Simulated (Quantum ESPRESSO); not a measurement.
# Which axis? Three views of HoNi₅

HoNi₅ (space group P6/mmm, No. 191), with a = 4.792 Å and c = 3.895 Å. Cell and atoms were relaxed with vdW-DF in Quantum ESPRESSO.

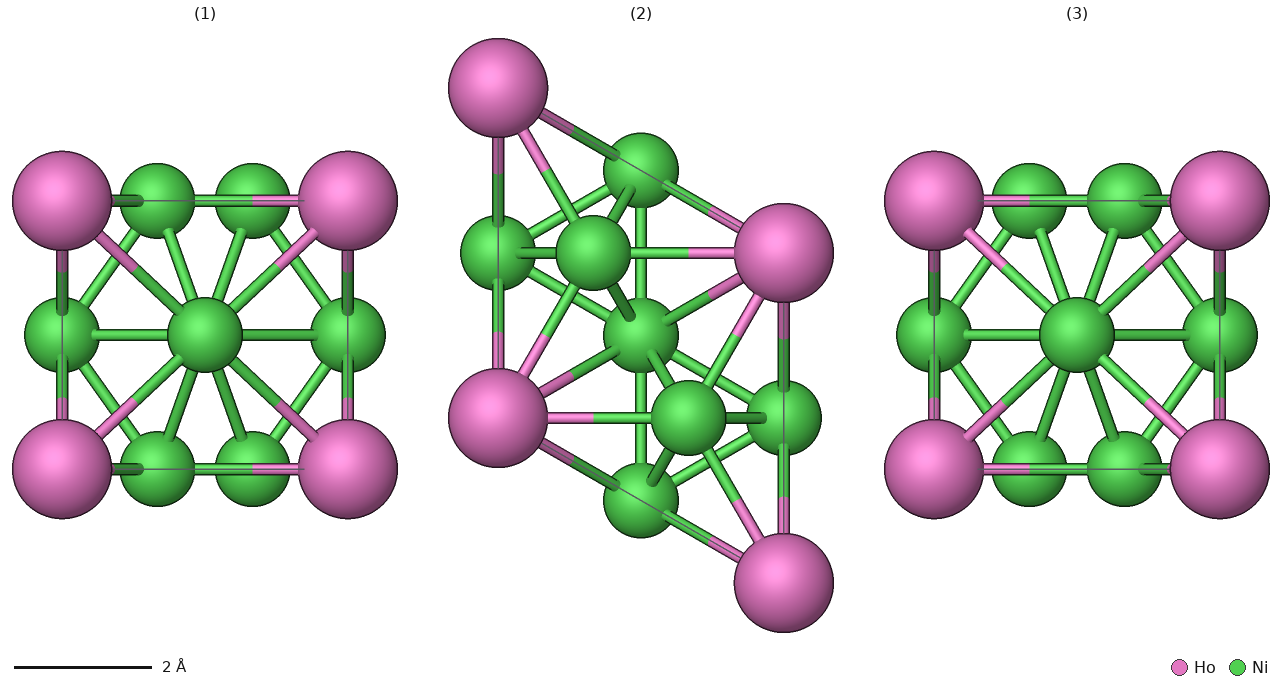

**Which panel looks down c?** Panel (2). Down c the outline of a hexagonal cell is a rhombus with angles of 60° and 120°, 4.79 Å on a side. The other two show rectangles of 4.15 by 3.89 Å, since a and b make an angle of 120° and so one of them is seen foreshortened.

Atoms that lie behind one another merge in such a view: the 17 balls drawn show at 11 places down a, 11 places down b and 11 places down c.

Cost of the run (Quantum ESPRESSO's pw.x, cell relaxation, vdW-DF-cx, spin-polarised, HoNi5, 6 atoms, k-mesh 6×6×6, cutoff 1333.4 eV): 15 min of wall time on 4 MPI ranks of Arm Neoverse V2, shared host.

[This study's Quantum ESPRESSO runs used version 7.5.]
